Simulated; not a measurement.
SiH4S2: molecular dynamics

- system: SiH4S2 (Si(SH)2H2)
- method: UKS BLYP-d3bj/def2-SVP

The geometry comes from this level: r2SCAN-D4/def2-TZVP. Figures and captions count atoms from 1; the log counts them from 0 in places.

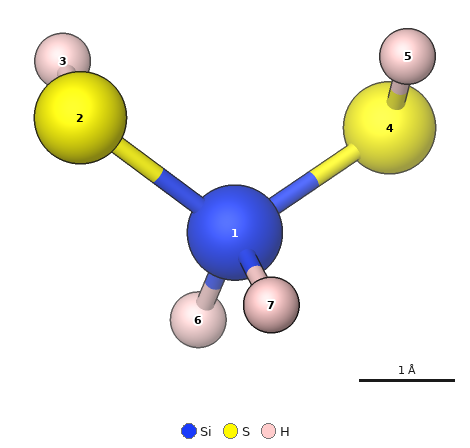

**Figure 1.** The input geometry (ball-and-stick view, seen at a tilt; atoms are numbered from 1 in the order of the input).

The input:
```yaml
crystal:
  periodic: [false, false, false]
  atoms:
    - {symbol: Si, position_ang: [-0.502922, 0.012401, -0.352978]}
    - {symbol: S, position_ang: [-0.585343, -0.033451, 1.780559]}
    - {symbol: H, position_ang: [0.157187, 1.077115, 1.936891]}
    - {symbol: S, position_ang: [1.476218, 0.011418, -1.155411]}
    - {symbol: H, position_ang: [1.838565, -1.126290, -0.536160]}
    - {symbol: H, position_ang: [-1.101231, 1.240943, -0.922984]}
    - {symbol: H, position_ang: [-1.282474, -1.182136, -0.749938]}
basis:
  gaussian: {orbitals: def2-SVP}
magnetization: {spin_polarized: true, initial_magnetization: 0}
hamiltonian: {xc: {name: BLYP}, dispersion: d3bj}
md: {timestep: 1 fs, n_steps: 15, ensemble: nvt_langevin, temperature: 500, initial_velocities: maxwell_boltzmann, friction: 0.01, seed: 16}
scf: {omitted_lower_state_checks: [starts]}
```

Run on 4 threads of Arm Neoverse V1, 23 GiB of memory available, shared host.

Launched with:
```bash
dft run in.yaml --threads 4 --pin off --events-out ev --progress --plain --max-ram 3916MiB
```

What the program printed:
```
Functional definition: BLYP
  name "BLYP"
  cite "Becke, Phys. Rev. A 38, 3098 (1988) doi:10.1103/PhysRevA.38.3098"
  cite "Lee, Yang & Parr, Phys. Rev. B 37, 785 (1988) doi:10.1103/PhysRevB.37.785"
  parameter beta = 0.0042
  parameter a = 0.04918
  parameter b = 0.132
  parameter c = 0.2533
  parameter d = 0.349
  exchange = b88_x(beta = beta)
  correlation = lyp_c(a = a, b = b, c = c, d = d)
these checks for a lower state are left out or cut short: starts
838 factors; their error is unknown
mean field evaluation 1: about -29603.9300 eV, gradient 1.3e1 eV
mean field evaluation 2: about -29604.3775 eV, gradient 1.1e1 eV
mean field evaluation 4: about -29605.0339 eV, gradient 7.3e-1 eV
mean field evaluation 8: about -29604.9746 eV, gradient 5.5e-2 eV
mean field -29604.97459459 eV, -1087.9627493788 hartree, gradient 9.9e-6 eV, S^2 0.000000; 0 other end points of the search recorded, 0 dependent functions left out
the calculation of the forces begins
reference -29604.97488804 eV, -1087.9627601627 hartree; 25, 25 occupied and 49, 49 virtual orbitals, 838 factors
md step     0: t =     0.00 fs  T =   428.6 K  F+E_penalty+E_count = -29605.38907129 eV  E_kin = 0.387780 eV  (24 SCF iters)
these checks for a lower state are left out or cut short: starts, cluster_reference, orbital_swaps, neighbouring_geometries, increment
838 factors; their error is unknown
mean field evaluation 16: about -29605.0241 eV, gradient 1.3e0 eV
mean field -29604.96968548 eV, -1087.9625689721 hartree, gradient 8.8e-5 eV, S^2 0.000000; 0 other end points of the search recorded, 0 dependent functions left out
[... from here on the field's lines of each further geometry are left out, up to the last ...]
md step     1: t =     1.00 fs  T =   397.0 K  F+E_penalty+E_count = -29605.38454657 eV  E_kin = 0.359176 eV  (25 SCF iters, 3 dispersion substeps)
md step     2: t =     2.00 fs  T =   368.6 K  F+E_penalty+E_count = -29605.36192226 eV  E_kin = 0.333479 eV  (25 SCF iters, 3 dispersion substeps)
md step     3: t =     3.00 fs  T =   366.9 K  F+E_penalty+E_count = -29605.32733505 eV  E_kin = 0.332017 eV  (25 SCF iters, 3 dispersion substeps)
md step     4: t =     4.00 fs  T =   355.8 K  F+E_penalty+E_count = -29605.29680021 eV  E_kin = 0.321968 eV  (25 SCF iters, 3 dispersion substeps)
md step     5: t =     5.00 fs  T =   416.2 K  F+E_penalty+E_count = -29605.27708028 eV  E_kin = 0.376604 eV  (28 SCF iters, 3 dispersion substeps)
md step     6: t =     6.00 fs  T =   391.0 K  F+E_penalty+E_count = -29605.26267620 eV  E_kin = 0.353790 eV  (28 SCF iters, 3 dispersion substeps)
md step     7: t =     7.00 fs  T =   329.7 K  F+E_penalty+E_count = -29605.24569615 eV  E_kin = 0.298308 eV  (28 SCF iters, 3 dispersion substeps)
md step     8: t =     8.00 fs  T =   329.0 K  F+E_penalty+E_count = -29605.22175801 eV  E_kin = 0.297676 eV  (28 SCF iters, 3 dispersion substeps)
md step     9: t =     9.00 fs  T =   262.4 K  F+E_penalty+E_count = -29605.19460842 eV  E_kin = 0.237465 eV  (25 SCF iters, 3 dispersion substeps)
md step    10: t =    10.00 fs  T =   251.0 K  F+E_penalty+E_count = -29605.17546480 eV  E_kin = 0.227068 eV  (26 SCF iters, 3 dispersion substeps)
md step    11: t =    11.00 fs  T =   261.5 K  F+E_penalty+E_count = -29605.17797521 eV  E_kin = 0.236618 eV  (26 SCF iters, 3 dispersion substeps)
md step    12: t =    12.00 fs  T =   267.9 K  F+E_penalty+E_count = -29605.19766642 eV  E_kin = 0.242400 eV  (25 SCF iters, 3 dispersion substeps)
md step    13: t =    13.00 fs  T =   297.1 K  F+E_penalty+E_count = -29605.21140676 eV  E_kin = 0.268833 eV  (25 SCF iters, 3 dispersion substeps)
md step    14: t =    14.00 fs  T =   312.6 K  F+E_penalty+E_count = -29605.20943467 eV  E_kin = 0.282852 eV  (25 SCF iters, 3 dispersion substeps)
the calculation of the forces begins
reference -29604.79019462 eV, -1087.9559728049 hartree; 25, 25 occupied and 49, 49 virtual orbitals, 838 factors
these checks for a lower state are left out or cut short: starts
838 factors; their error is unknown
mean field -29604.78990521 eV, -1087.9559621692 hartree, gradient 8.0e-5 eV, S^2 0.000000; 0 other end points of the search recorded, 0 dependent functions left out
the calculation of the forces begins
reference -29604.79019462 eV, -1087.9559728049 hartree; 25, 25 occupied and 49, 49 virtual orbitals, 838 factors
md step    15: t =    15.00 fs  T =   311.4 K  F+E_penalty+E_count = -29605.20685762 eV  E_kin = 0.281792 eV  (13 SCF iters, 3 dispersion substeps)
```

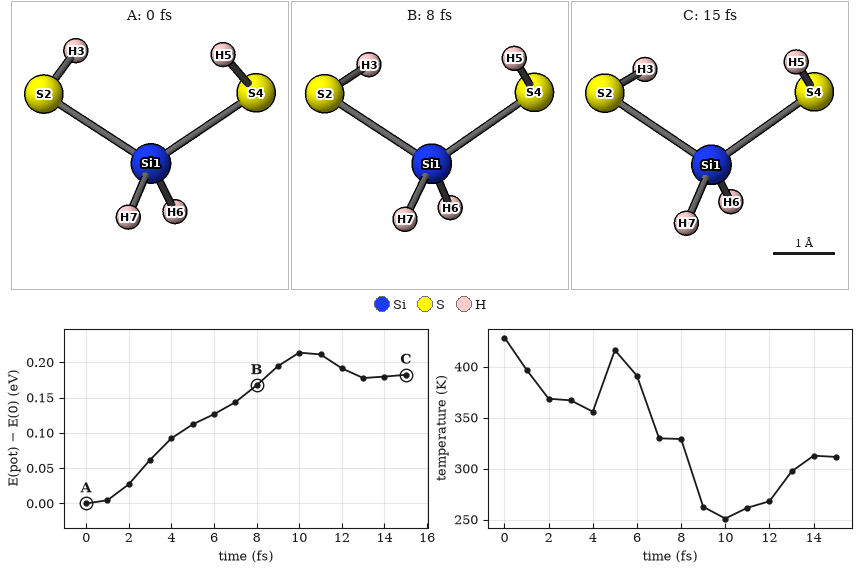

**Figure 2.** Frames of the molecular dynamics (ball-and-stick, seen at a tilt) above the curves, on which the letters mark them. The trajectory kept here has 16 frames over 15 fs. The temperature starts at 429 K, ranges from 251 to 429 K and averages 287 K over the second half. The potential energy ends 0.182 eV above its first value. After an unweighted best fit of the last frame on the first, the root-mean-square displacement is 0.19 Å, and H3 has moved furthest (0.33 Å).

```
Total energy: -29605.20714703 eV, -1087.9712955232 hartree
Atom 0 at    -0.507044     0.096699    -0.376000 Å, force    -0.594070    -0.575533     0.511992 eV/Å
Atom 1 at    -0.599807    -0.062371     1.770670 Å, force    -0.539712    -0.874275     0.219270 eV/Å
Atom 2 at     0.045907     1.091528     1.737589 Å, force     0.593521     0.962911     0.445496 eV/Å
Atom 3 at     1.484654     0.005566    -1.089524 Å, force     1.054616    -0.926982    -0.489168 eV/Å
Atom 4 at     1.780445    -1.358812    -0.875330 Å, force    -0.393096     0.969266    -0.035886 eV/Å
Atom 5 at    -0.883265     1.482885    -0.671184 Å, force    -0.192668     0.435392    -0.402891 eV/Å
Atom 6 at    -1.472963    -0.932896    -0.866121 Å, force     0.071409     0.009220    -0.248813 eV/Å
Dipole moment:     0.023019    -0.048470    -0.098811 e Å
Checks for a lower state left out: starts
```

Trajectory as extended XYZ (Å, eV, eV/Å), 16 frames, from step=0 to step=15:
```
7
Properties=species:S:1:pos:R:3:forces:R:3 step=0 time_fs=0.0 energy=-29605.38907 temperature=428.6
Si   -0.5029    0.0124   -0.3530   -0.2255   0.0056  -0.1583
S    -0.5853   -0.0335    1.7806   -0.2906  -0.4160   0.5056
H     0.1572    1.0771    1.9369    0.2708   0.4051   0.0772
S     1.4762    0.0114   -1.1554    0.3904   0.4135  -0.4355
H     1.8386   -1.1263   -0.5362    0.1511  -0.4155   0.2189
H    -1.1012    1.2409   -0.9230   -0.1232   0.2376  -0.1313
H    -1.2825   -1.1821   -0.7499   -0.1731  -0.2303  -0.0766
7
Properties=species:S:1:pos:R:3:forces:R:3 step=1 time_fs=1.0 energy=-29605.38455 temperature=397.0
Si   -0.5016    0.0172   -0.3544   -0.4064   0.1003  -0.1471
S    -0.5849   -0.0365    1.7785   -0.3636  -0.5361   0.4721
H     0.1424    1.0795    1.8971    0.3817   0.5792   0.1675
S     1.4753    0.0110   -1.1509    0.6033   0.0061  -0.2762
H     1.8487   -1.1633   -0.5612   -0.0377   0.0330   0.0011
H    -1.1001    1.2711   -0.9038   -0.0085   0.0240  -0.0801
H    -1.2906   -1.1741   -0.7437   -0.1687  -0.2066  -0.1374
7
Properties=species:S:1:pos:R:3:forces:R:3 step=2 time_fs=2.0 energy=-29605.36192 temperature=368.6
Si   -0.5003    0.0218   -0.3563   -0.5946   0.2064  -0.1171
S    -0.5843   -0.0388    1.7769   -0.3518  -0.5361   0.4542
H     0.1325    1.0851    1.8628    0.4040   0.6220   0.2281
S     1.4747    0.0107   -1.1469    0.8175  -0.4368  -0.1325
H     1.8571   -1.2033   -0.5857   -0.2306   0.5167  -0.1990
H    -1.1024    1.3016   -0.8816    0.1117  -0.1954  -0.0422
H    -1.2996   -1.1661   -0.7383   -0.1562  -0.1768  -0.1914
7
Properties=species:S:1:pos:R:3:forces:R:3 step=3 time_fs=3.0 energy=-29605.32734 temperature=366.9
Si   -0.4991    0.0265   -0.3583   -0.7545   0.2480  -0.0757
S    -0.5839   -0.0412    1.7753   -0.2642  -0.4113   0.4450
H     0.1267    1.0934    1.8295    0.3464   0.5362   0.2769
S     1.4745    0.0104   -1.1428    0.9906  -0.7854  -0.0598
H     1.8630   -1.2408   -0.6139   -0.3827   0.9013  -0.3216
H    -1.1024    1.3277   -0.8600    0.1985  -0.3480  -0.0314
H    -1.3097   -1.1571   -0.7365   -0.1342  -0.1408  -0.2333
7
Properties=species:S:1:pos:R:3:forces:R:3 step=4 time_fs=4.0 energy=-29605.29680 temperature=355.8
Si   -0.4978    0.0315   -0.3600   -0.8900   0.2542  -0.0433
S    -0.5838   -0.0442    1.7735   -0.0973  -0.1471   0.4404
H     0.1241    1.1056    1.7958    0.2039   0.3069   0.3249
S     1.4743    0.0096   -1.1380    1.1112  -0.9472  -0.0798
H     1.8666   -1.2666   -0.6430   -0.4677   1.0891  -0.3471
H    -1.0943    1.3522   -0.8402    0.2488  -0.4515  -0.0328
H    -1.3218   -1.1448   -0.7402   -0.1088  -0.1043  -0.2622
7
Properties=species:S:1:pos:R:3:forces:R:3 step=5 time_fs=5.0 energy=-29605.27708 temperature=416.2
Si   -0.4963    0.0370   -0.3617   -1.0356   0.2517  -0.0197
S    -0.5844   -0.0474    1.7717    0.1314   0.2315   0.4233
H     0.1234    1.1228    1.7636   -0.0067  -0.0452   0.3783
S     1.4740    0.0082   -1.1322    1.1739  -0.8814  -0.1903
H     1.8677   -1.2774   -0.6737   -0.4826   1.0434  -0.2820
H    -1.0816    1.3777   -0.8211    0.2872  -0.5481  -0.0356
H    -1.3367   -1.1298   -0.7490   -0.0676  -0.0519  -0.2739
7
Properties=species:S:1:pos:R:3:forces:R:3 step=6 time_fs=6.0 energy=-29605.26268 temperature=391.0
Si   -0.4949    0.0433   -0.3639   -1.1801   0.1759   0.0233
S    -0.5855   -0.0504    1.7701    0.3374   0.5832   0.3856
H     0.1224    1.1399    1.7348   -0.1970  -0.3759   0.4400
S     1.4738    0.0061   -1.1262    1.1746  -0.5911  -0.3714
H     1.8676   -1.2752   -0.7078   -0.4357   0.7730  -0.1459
H    -1.0674    1.3991   -0.8018    0.3026  -0.5865  -0.0585
H    -1.3552   -1.1137   -0.7588   -0.0017   0.0212  -0.2730
7
Properties=species:S:1:pos:R:3:forces:R:3 step=7 time_fs=7.0 energy=-29605.24570 temperature=329.7
Si   -0.4940    0.0494   -0.3666   -1.2962   0.0336   0.0889
S    -0.5872   -0.0530    1.7688    0.4862   0.8413   0.3364
H     0.1207    1.1529    1.7110   -0.3327  -0.6198   0.4999
S     1.4738    0.0035   -1.1206    1.1125  -0.1306  -0.5787
H     1.8641   -1.2649   -0.7401   -0.3322   0.3278   0.0231
H    -1.0520    1.4147   -0.7815    0.2875  -0.5577  -0.1051
H    -1.3736   -1.0993   -0.7682    0.0748   0.1054  -0.2645
7
Properties=species:S:1:pos:R:3:forces:R:3 step=8 time_fs=8.0 energy=-29605.22176 temperature=329.0
Si   -0.4938    0.0558   -0.3695   -1.3556  -0.1379   0.1763
S    -0.5887   -0.0548    1.7681    0.5734   0.9947   0.2791
H     0.1180    1.1613    1.6914   -0.4098  -0.7651   0.5533
S     1.4739    0.0010   -1.1155    0.9943   0.4426  -0.7821
H     1.8541   -1.2524   -0.7708   -0.1816  -0.2412   0.1988
H    -1.0340    1.4261   -0.7607    0.2409  -0.4653  -0.1676
H    -1.3906   -1.0845   -0.7777    0.1383   0.1721  -0.2578
7
Properties=species:S:1:pos:R:3:forces:R:3 step=9 time_fs=9.0 energy=-29605.19461 temperature=262.4
Si   -0.4945    0.0624   -0.3717   -1.3502  -0.3344   0.2727
S    -0.5902   -0.0560    1.7683    0.5791   1.0073   0.2277
H     0.1124    1.1626    1.6774   -0.4093  -0.7756   0.5924
S     1.4739   -0.0009   -1.1109    0.8526   1.0357  -0.9505
H     1.8403   -1.2413   -0.7989   -0.0203  -0.8403   0.3511
H    -1.0138    1.4334   -0.7397    0.1655  -0.3044  -0.2403
H    -1.4066   -1.0675   -0.7878    0.1826   0.2118  -0.2530
7
Properties=species:S:1:pos:R:3:forces:R:3 step=10 time_fs=10.0 energy=-29605.17547 temperature=251.0
Si   -0.4958    0.0688   -0.3731   -1.2928  -0.5524   0.3518
S    -0.5919   -0.0571    1.7689    0.4768   0.8414   0.2000
H     0.1003    1.1555    1.6715   -0.3081  -0.6112   0.6063
S     1.4741   -0.0019   -1.1064    0.7354   1.5012  -1.0521
H     1.8280   -1.2350   -0.8226    0.1008  -1.3156   0.4476
H    -0.9931    1.4369   -0.7227    0.0756  -0.0961  -0.3080
H    -1.4207   -1.0498   -0.7984    0.2124   0.2326  -0.2456
7
Properties=species:S:1:pos:R:3:forces:R:3 step=11 time_fs=11.0 energy=-29605.17797 temperature=261.5
Si   -0.4979    0.0752   -0.3742   -1.1674  -0.7756   0.4280
S    -0.5937   -0.0583    1.7694    0.2790   0.5122   0.1946
H     0.0848    1.1412    1.6735   -0.1196  -0.2889   0.5936
S     1.4751   -0.0022   -1.1023    0.7145   1.5504  -1.0378
H     1.8202   -1.2406   -0.8408    0.1048  -1.3782   0.4381
H    -0.9696    1.4391   -0.7085   -0.0288   0.1541  -0.3731
H    -1.4337   -1.0298   -0.8095    0.2175   0.2260  -0.2434
7
Properties=species:S:1:pos:R:3:forces:R:3 step=12 time_fs=12.0 energy=-29605.19767 temperature=267.9
Si   -0.5002    0.0815   -0.3755   -1.0170  -0.9462   0.4998
S    -0.5951   -0.0595    1.7696    0.0290   0.0832   0.2057
H     0.0703    1.1241    1.6833    0.1124   0.1180   0.5587
S     1.4765   -0.0015   -1.0988    0.8170   1.0907  -0.9178
H     1.8147   -1.2617   -0.8533   -0.0220  -0.9343   0.3267
H    -0.9463    1.4435   -0.6930   -0.1218   0.3850  -0.4319
H    -1.4440   -1.0091   -0.8223    0.2023   0.2037  -0.2412
7
Properties=species:S:1:pos:R:3:forces:R:3 step=13 time_fs=13.0 energy=-29605.21141 temperature=297.1
Si   -0.5020    0.0872   -0.3759   -0.8907  -1.0010   0.5301
S    -0.5965   -0.0603    1.7698   -0.2417  -0.3868   0.2248
H     0.0591    1.1067    1.6982    0.3594   0.5551   0.5159
S     1.4784   -0.0001   -1.0955    0.9668   0.3448  -0.7538
H     1.8060   -1.2948   -0.8624   -0.1971  -0.2144   0.1759
H    -0.9247    1.4517   -0.6800   -0.1807   0.5253  -0.4609
H    -1.4531   -0.9878   -0.8368    0.1841   0.1770  -0.2321
7
Properties=species:S:1:pos:R:3:forces:R:3 step=14 time_fs=14.0 energy=-29605.20944 temperature=312.6
Si   -0.5040    0.0922   -0.3758   -0.7706  -0.8745   0.5230
S    -0.5982   -0.0611    1.7702   -0.4594  -0.7578   0.2345
H     0.0514    1.0941    1.7172    0.5482   0.8859   0.4766
S     1.4811    0.0023   -1.0923    1.0591  -0.3921  -0.6021
H     1.7942   -1.3304   -0.8687   -0.3321   0.4826   0.0459
H    -0.9044    1.4651   -0.6722   -0.1980   0.5353  -0.4492
H    -1.4642   -0.9621   -0.8514    0.1527   0.1206  -0.2288
7
Properties=species:S:1:pos:R:3:forces:R:3 step=15 time_fs=15.0 energy=-29605.20686 temperature=311.4
Si   -0.5070    0.0967   -0.3760   -0.5941  -0.5755   0.5120
S    -0.5998   -0.0624    1.7707   -0.5397  -0.8743   0.2193
H     0.0459    1.0915    1.7376    0.5935   0.9629   0.4455
S     1.4847    0.0056   -1.0895    1.0546  -0.9270  -0.4892
H     1.7804   -1.3588   -0.8753   -0.3931   0.9693  -0.0359
H    -0.8833    1.4829   -0.6712   -0.1927   0.4354  -0.4029
H    -1.4730   -0.9329   -0.8661    0.0714   0.0092  -0.2488
```

Summary:

| quantity | value |
| --- | --- |
| outcome | finished |
| mean temperature over the second half | 287 K |
| trajectory | 15 steps, 15 fs |
| ensemble | nvt_langevin |
| temperature in the input | 500 K |
| time step | 1 fs |
| potential energy (last step) | −29605.2071 eV |
| mean-field energy (last step) | −29604.7902 eV |
| dispersion energy (last step) | −0.4170 eV |
| SCF solution under orbital rotations (last step) | stable |
| largest force (length of the vector) (last step) | 1.487 eV/Å |
| dipole moment (last step) | 0.54 D |
| wall time | 13 s (CPU time 45 s) |
| peak memory | 0.13 GiB |

Notes:

So short a trajectory is not equilibrated. The logged temperature at the start can lie below the typed one, since it is counted over all degrees of freedom. The temperature stays far from the 500 K of the thermostat over the second half: the run isn't equilibrated.
